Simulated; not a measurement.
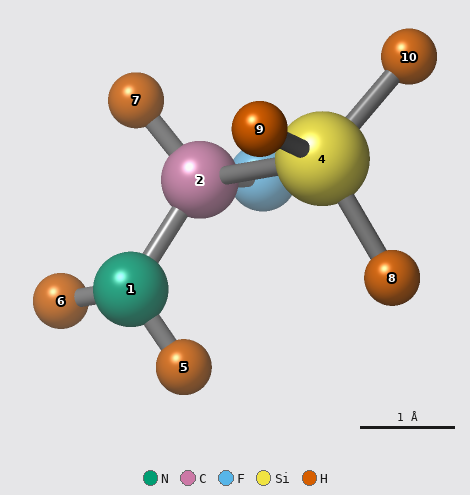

*The starting structure (ball-and-stick view, seen at a tilt; atoms are numbered from 1 in the order of the input).*

Bond lengths as drawn: C–F 1.42 Å, C–H 1.09 Å, C–N 1.40 Å, C–Si 1.91 Å, H–N 1.01 Å and H–Si 1.48 to 1.49 Å.

## Molecular dynamics of CH6FNSi (part 1 of 2)

CH6FNSi, SMILES NC(F)[SiH3], computed with RKS PBE-d4/6-31G*.

The geometry comes from this level: PBE0-D4/def2-TZVP. Figures and captions count atoms from 1; the log counts them from 0 in places.

## Input file
```yaml
crystal:
  periodic: [false, false, false]
  atoms:
    - {symbol: N, position_ang: [-0.709346, 1.106177, -0.683676]}
    - {symbol: C, position_ang: [0.455500, 0.478494, -0.215259]}
    - {symbol: F, position_ang: [1.309789, 0.039188, -1.266284]}
    - {symbol: Si, position_ang: [0.043507, -1.040192, 0.858660]}
    - {symbol: H, position_ang: [-1.314635, 0.492150, -1.210329]}
    - {symbol: H, position_ang: [-0.533610, 1.953528, -1.206653]}
    - {symbol: H, position_ang: [1.050903, 1.206171, 0.345371]}
    - {symbol: H, position_ang: [-0.942284, -1.872066, 0.117618]}
    - {symbol: H, position_ang: [-0.551143, -0.588755, 2.142393]}
    - {symbol: H, position_ang: [1.274218, -1.825893, 1.121060]}
basis:
  gaussian: {orbitals: "6-31G*"}
hamiltonian: {xc: {name: PBE}, dispersion: d4}
md: {timestep: 1 fs, n_steps: 20, ensemble: nvt_nose_hoover, temperature: 700, initial_velocities: maxwell_boltzmann, seed: 239}
```

Run on 2 threads of Arm Neoverse V1, 23 GiB of memory available, shared host.

Run as:
```bash
dft run in.yaml --threads 2 --pin off --events-out ev --progress --plain --max-ram 4352MiB
```

## Output
```
Functional definition: PBE
  name "PBE"
  cite "Perdew, Burke & Ernzerhof, Phys. Rev. Lett. 77, 3865 (1996) doi:10.1103/PhysRevLett.77.3865"
  parent pbe
  parameter kappa = 0.804
  parameter beta = 0.06672455060314922
  exchange = pbe_x(kappa = kappa, mu = beta*pi^2/3)
  correlation = pbe_c(beta = beta)
949 factors; their error is unknown
mean field evaluation 1: about -13202.1070 eV, gradient 5.4e1 eV
mean field evaluation 2: about -13190.8425 eV, gradient 8.6e1 eV
mean field evaluation 4: about -13207.9725 eV, gradient 6.9e0 eV
mean field evaluation 8: about -13208.0494 eV, gradient 1.4e-1 eV
mean field evaluation 16: about -13207.9752 eV, gradient 1.5e-4 eV
mean field -13207.97516116 eV, -485.3841344855 hartree, gradient 1.9e-5 eV, S^2 0.000000; 0 other end points of the search recorded, 0 dependent functions left out
the calculation of the forces begins
reference -13207.97519106 eV, -485.3841355842 hartree; 21, 21 occupied and 55, 55 virtual orbitals, 949 factors
md step     0: t =     0.00 fs  T =   700.0 K  F+E_penalty+E_count = -13208.14252078 eV  E_kin = 0.723856 eV  conserved = -13207.41866478 eV  (26 SCF iters)
these checks for a lower state are left out or cut short: starts, cluster_reference, orbital_swaps, neighbouring_geometries, increment
949 factors; their error is unknown
mean field -13207.84857832 eV, -485.3794826518 hartree, gradient 2.7e-5 eV, S^2 0.000000; 0 other end points of the search recorded, 0 dependent functions left out
[... from here on the field's lines of each further geometry are left out, up to the last ...]
md step     1: t =     1.00 fs  T =   589.8 K  F+E_penalty+E_count = -13208.01635412 eV  E_kin = 0.609876 eV  conserved = -13207.40648073 eV  (29 SCF iters, 3 dispersion substeps)
md step     2: t =     2.00 fs  T =   469.1 K  F+E_penalty+E_count = -13207.88019816 eV  E_kin = 0.485068 eV  conserved = -13207.39515152 eV  (29 SCF iters, 3 dispersion substeps)
md step     3: t =     3.00 fs  T =   461.9 K  F+E_penalty+E_count = -13207.88425457 eV  E_kin = 0.477665 eV  conserved = -13207.40665750 eV  (29 SCF iters, 3 dispersion substeps)
md step     4: t =     4.00 fs  T =   459.8 K  F+E_penalty+E_count = -13207.88643841 eV  E_kin = 0.475442 eV  conserved = -13207.41114349 eV  (30 SCF iters, 3 dispersion substeps)
md step     5: t =     5.00 fs  T =   386.0 K  F+E_penalty+E_count = -13207.80450534 eV  E_kin = 0.399154 eV  conserved = -13207.40560179 eV  (29 SCF iters, 3 dispersion substeps)
md step     6: t =     6.00 fs  T =   296.1 K  F+E_penalty+E_count = -13207.70640657 eV  E_kin = 0.306237 eV  conserved = -13207.40053380 eV  (29 SCF iters, 3 dispersion substeps)
md step     7: t =     7.00 fs  T =   260.5 K  F+E_penalty+E_count = -13207.66802946 eV  E_kin = 0.269361 eV  conserved = -13207.39915889 eV  (30 SCF iters, 3 dispersion substeps)
md step     8: t =     8.00 fs  T =   298.1 K  F+E_penalty+E_count = -13207.70966887 eV  E_kin = 0.308299 eV  conserved = -13207.40202409 eV  (30 SCF iters, 3 dispersion substeps)
md step     9: t =     9.00 fs  T =   364.1 K  F+E_penalty+E_count = -13207.78425388 eV  E_kin = 0.376536 eV  conserved = -13207.40860519 eV  (31 SCF iters, 3 dispersion substeps)
md step    10: t =    10.00 fs  T =   372.1 K  F+E_penalty+E_count = -13207.79601077 eV  E_kin = 0.384799 eV  conserved = -13207.41239534 eV  (31 SCF iters, 3 dispersion substeps)
md step    11: t =    11.00 fs  T =   301.3 K  F+E_penalty+E_count = -13207.71171927 eV  E_kin = 0.311566 eV  conserved = -13207.40163987 eV  (31 SCF iters, 3 dispersion substeps)
md step    12: t =    12.00 fs  T =   291.6 K  F+E_penalty+E_count = -13207.69403978 eV  E_kin = 0.301518 eV  conserved = -13207.39431090 eV  (31 SCF iters, 3 dispersion substeps)
md step    13: t =    13.00 fs  T =   411.2 K  F+E_penalty+E_count = -13207.83274838 eV  E_kin = 0.425213 eV  conserved = -13207.40972690 eV  (30 SCF iters, 3 dispersion substeps)
md step    14: t =    14.00 fs  T =   495.0 K  F+E_penalty+E_count = -13207.92411740 eV  E_kin = 0.511911 eV  conserved = -13207.41495429 eV  (30 SCF iters, 3 dispersion substeps)
md step    15: t =    15.00 fs  T =   450.3 K  F+E_penalty+E_count = -13207.87015608 eV  E_kin = 0.465682 eV  conserved = -13207.40783243 eV  (31 SCF iters, 3 dispersion substeps)
md step    16: t =    16.00 fs  T =   352.9 K  F+E_penalty+E_count = -13207.76202175 eV  E_kin = 0.364899 eV  conserved = -13207.40103053 eV  (31 SCF iters, 3 dispersion substeps)
md step    17: t =    17.00 fs  T =   301.0 K  F+E_penalty+E_count = -13207.70523789 eV  E_kin = 0.311270 eV  conserved = -13207.39835704 eV  (28 SCF iters, 3 dispersion substeps)
md step    18: t =    18.00 fs  T =   334.2 K  F+E_penalty+E_count = -13207.74187583 eV  E_kin = 0.345616 eV  conserved = -13207.40115504 eV  (31 SCF iters, 3 dispersion substeps)
md step    19: t =    19.00 fs  T =   408.5 K  F+E_penalty+E_count = -13207.82624078 eV  E_kin = 0.422452 eV  conserved = -13207.40931702 eV  (30 SCF iters, 3 dispersion substeps)
the calculation of the forces begins
reference -13207.67745530 eV, -485.3731939971 hartree; 21, 21 occupied and 55, 55 virtual orbitals, 949 factors
949 factors; their error is unknown
mean field evaluation 192: about -13207.6774 eV, gradient 1.5e-2 eV
mean field -13207.67742528 eV, -485.3731928938 hartree, gradient 3.8e-5 eV, S^2 0.000000; 1 other end points of the search recorded, 0 dependent functions left out
the calculation of the forces begins
reference -13207.67745530 eV, -485.3731939971 hartree; 21, 21 occupied and 55, 55 virtual orbitals, 949 factors
md step    20: t =    20.00 fs  T =   421.5 K  F+E_penalty+E_count = -13207.84277159 eV  E_kin = 0.435814 eV  conserved = -13207.41322940 eV  (27 SCF iters, 3 dispersion substeps)
```

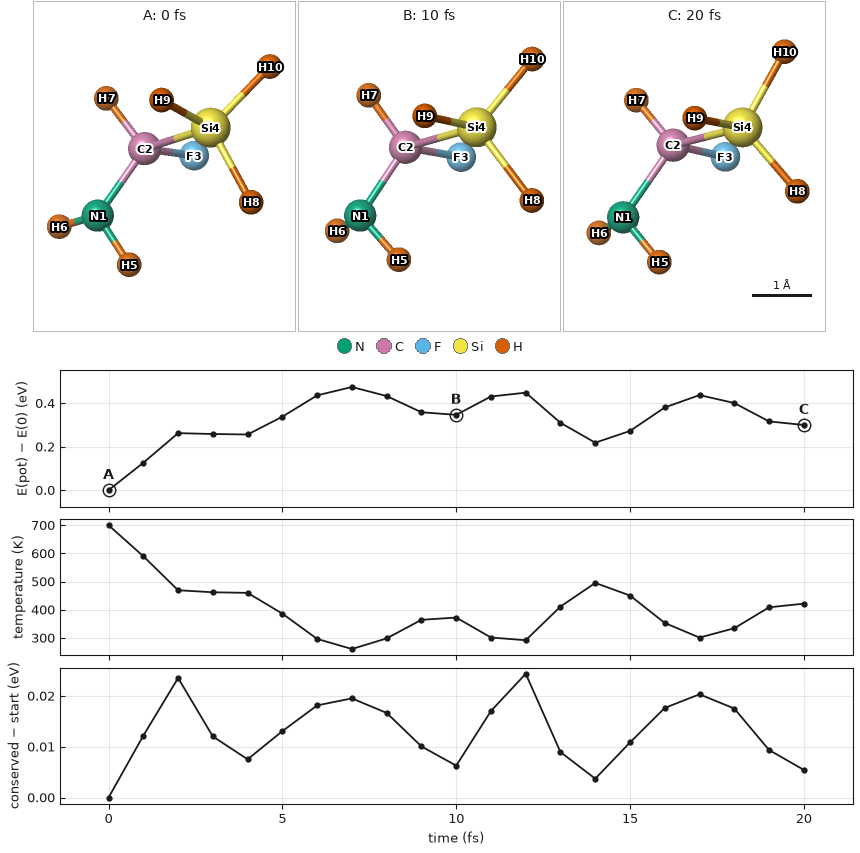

*Frames of the molecular dynamics (ball-and-stick, seen at a tilt) above the curves, on which the letters mark them.*

The trajectory kept here has 21 frames over 20 fs. The temperature starts at 700 K, ranges from 260 to 700 K and averages 376 K over the second half. The potential energy ends 0.300 eV above its first value. The conserved quantity stays within 0.024 eV. After an unweighted best fit of the last frame on the first, the root-mean-square displacement is 0.20 Å.

```
Total energy: -13207.84280161 eV, -485.3792703618 hartree
Atom 0 at    -0.737863     1.189683    -0.691783 Å, force     1.216251    -1.447997     1.954232 eV/Å
Atom 1 at     0.484652     0.500625    -0.159885 Å, force    -1.369262     0.609850    -2.514943 eV/Å
Atom 2 at     1.288184     0.010534    -1.284014 Å, force    -0.210730    -0.479067     0.154632 eV/Å
Atom 3 at     0.050771    -1.067709     0.857733 Å, force     0.348707     1.509666     1.560174 eV/Å
Atom 4 at    -1.314072     0.488387    -1.140807 Å, force    -0.416641    -0.339894    -0.288405 eV/Å
Atom 5 at    -0.477760     1.842665    -1.404977 Å, force     0.458423     0.782162    -0.705429 eV/Å
Atom 6 at     1.165770     1.263486     0.178258 Å, force     0.128912     0.520520     1.183006 eV/Å
Atom 7 at    -0.586535    -2.034102     0.015834 Å, force    -0.599882    -0.803900    -0.861575 eV/Å
Atom 8 at    -0.855289    -0.697233     2.039786 Å, force     0.240801    -0.184457    -0.456154 eV/Å
Atom 9 at     1.305057    -1.615413     1.434196 Å, force     0.203420    -0.166884    -0.025537 eV/Å
Dipole moment:    -0.114509     0.051517    -0.075271 e Å
```

## Trajectory as extended XYZ (Å, eV, eV/Å), 21 frames, from step=0 to step=20
```
10
Properties=species:S:1:pos:R:3:forces:R:3 step=0 time_fs=0.0 energy=-13208.14252 temperature=700.0
N    -0.7093    1.1062   -0.6837   -0.3469   0.1358   0.6350
C     0.4555    0.4785   -0.2153    0.0917  -0.0668   0.0110
F     1.3098    0.0392   -1.2663    0.3970  -0.3000  -0.4229
Si    0.0435   -1.0402    0.8587   -0.0079   0.1223  -0.0073
H    -1.3146    0.4921   -1.2103   -0.2780  -0.3089  -0.3320
H    -0.5336    1.9535   -1.2067    0.0951   0.4333  -0.3327
H     1.0509    1.2062    0.3454    0.1266   0.2921   0.2597
H    -0.9423   -1.8721    0.1176   -0.1542  -0.1558  -0.1252
H    -0.5511   -0.5888    2.1424   -0.1145   0.0153   0.2639
H     1.2742   -1.8259    1.1211    0.1911  -0.1672   0.0505
10
Properties=species:S:1:pos:R:3:forces:R:3 step=1 time_fs=1.0 energy=-13208.01635 temperature=589.8
N    -0.7074    1.1091   -0.6805   -0.4281  -0.8736   1.9000
C     0.4517    0.4910   -0.2158    0.4694  -0.5766   0.4938
F     1.3094    0.0354   -1.2701    0.2747  -0.0567  -0.1910
Si    0.0441   -1.0432    0.8578    0.2069   0.7936   0.4264
H    -1.2922    0.5069   -1.2064   -0.8947  -1.0574  -0.7034
H    -0.5306    1.8923   -1.2200    0.5655   2.4693  -1.4805
H     1.0401    1.2036    0.3885    0.0764   0.1629  -0.1219
H    -0.9075   -1.8729    0.1461   -0.6442  -0.5769  -0.5376
H    -0.5889   -0.5797    2.1350    0.0375  -0.0670   0.0930
H     1.2702   -1.8182    1.1250    0.3367  -0.2174   0.1212
10
Properties=species:S:1:pos:R:3:forces:R:3 step=2 time_fs=2.0 energy=-13207.88020 temperature=469.1
N    -0.7058    1.1115   -0.6759   -0.7018  -0.9872   2.1500
C     0.4482    0.5031   -0.2159    0.8822  -1.0302   0.9711
F     1.3092    0.0315   -1.2740    0.1633   0.1638   0.0289
Si    0.0449   -1.0460    0.8570    0.3872   1.3662   0.8191
H    -1.2783    0.5116   -1.2092   -1.0820  -1.3646  -0.7377
H    -0.5222    1.8546   -1.2475    0.7780   3.1629  -1.9315
H     1.0300    1.2025    0.4305    0.0040   0.0123  -0.5167
H    -0.8788   -1.8793    0.1695   -1.0470  -0.9446  -0.8828
H    -0.6262   -0.5714    2.1285    0.1951  -0.1506  -0.0774
H     1.2693   -1.8126    1.1300    0.4211  -0.2280   0.1771
10
Properties=species:S:1:pos:R:3:forces:R:3 step=3 time_fs=3.0 energy=-13207.88426 temperature=461.9
N    -0.7047    1.1131   -0.6699   -1.0331   0.1400   0.6249
C     0.4455    0.5143   -0.2153    1.2498  -1.4543   1.3332
F     1.3091    0.0277   -1.2779    0.0681   0.3515   0.2345
Si    0.0457   -1.0483    0.8565    0.4191   1.6675   1.0365
H    -1.2747    0.5031   -1.2191   -0.7222  -1.0561  -0.3375
H    -0.5064    1.8473   -1.2935    0.4989   1.9690  -0.9950
H     1.0200    1.2016    0.4676   -0.0341  -0.0920  -0.8459
H    -0.8602   -1.8947    0.1844   -1.2079  -1.1105  -1.0461
H    -0.6617   -0.5644    2.1213    0.3379  -0.2235  -0.2153
H     1.2725   -1.8092    1.1368    0.4235  -0.1917   0.2107
10
Properties=species:S:1:pos:R:3:forces:R:3 step=4 time_fs=4.0 energy=-13207.88644 temperature=459.8
N    -0.7042    1.1149   -0.6635   -1.3765   1.3124  -1.5338
C     0.4438    0.5244   -0.2136    1.4894  -1.8396   1.5017
F     1.3090    0.0242   -1.2817   -0.0137   0.5039   0.4260
Si    0.0467   -1.0500    0.8564    0.2457   1.5994   1.0108
H    -1.2781    0.4846   -1.2322   -0.0981  -0.3942   0.2594
H    -0.4858    1.8588   -1.3490    0.0198   0.3057   0.4470
H     1.0096    1.1998    0.4965   -0.0064  -0.1143  -1.0540
H    -0.8531   -1.9208    0.1893   -1.0539  -0.9837  -0.9735
H    -0.6939   -0.5596    2.1120    0.4503  -0.2773  -0.3024
H     1.2798   -1.8076    1.1456    0.3433  -0.1123   0.2188
10
Properties=species:S:1:pos:R:3:forces:R:3 step=5 time_fs=5.0 energy=-13207.80451 temperature=386.0
N    -0.7047    1.1175   -0.6581   -1.6240   1.8577  -3.1366
C     0.4432    0.5330   -0.2107    1.5412  -2.1714   1.4538
F     1.3089    0.0208   -1.2852   -0.0867   0.6243   0.6007
Si    0.0478   -1.0512    0.8566   -0.0678   1.2156   0.7823
H    -1.2824    0.4623   -1.2429    0.4400   0.2492   0.7538
H    -0.4650    1.8732   -1.4002   -0.3629  -0.8095   1.5046
H     0.9992    1.1969    0.5154    0.0968  -0.0458  -1.1149
H    -0.8561   -1.9563    0.1849   -0.6577  -0.6078  -0.7168
H    -0.7219   -0.5575    2.0997    0.5218  -0.3074  -0.3305
H     1.2903   -1.8071    1.1564    0.1994  -0.0048   0.2037
```

Run time: the run behind this (10 atoms in its input) took 27 s of wall time on 2 threads of Arm Neoverse V1. The machine was shared, so the time is rough. The program was a development build.
